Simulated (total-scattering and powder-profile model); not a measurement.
# Peak widths in the powder pattern of BaAl₂Si₂: size and strain

BaAl₂Si₂ in the orthorhombic space group Cmcm, with a = 4.354 Å, b = 10.852 Å and c = 10.222 Å (computed by DFT). The lines were simulated for X-rays of 0.4959 Å with everything equal but the crystallites: large ones, ones of 50 nm and 5 nm, and ones with a microstrain of 0.4 %. The left panel shows the shape that the simulation gives one line, without its neighbours; the right one shows the widths of all lines.

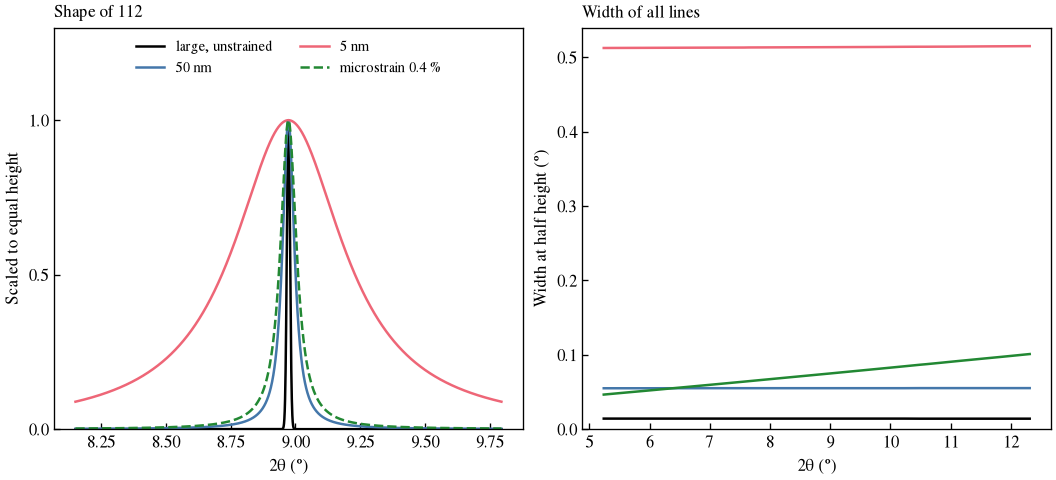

(112) at 9.0° is 0.014° wide for large, unstrained crystallites, which is the instrument's share, and 0.514° for crystallites of 5 nm. Scherrer's formula D = 0.9λ/(β cos θ), with the difference of 0.499° as β, gives 5.1 nm, close to the 5 nm put in. Microstrain, a spread of the lattice constants, broadens lines by 4ε tan θ and so acts most at high angles (0.046° to 0.101° wide over this range at 0.4 %), while the size broadens them by 1/cos θ, nearly evenly at low angles. That difference tells the two apart. The run says nothing on whether this crystal structure is the stable one.
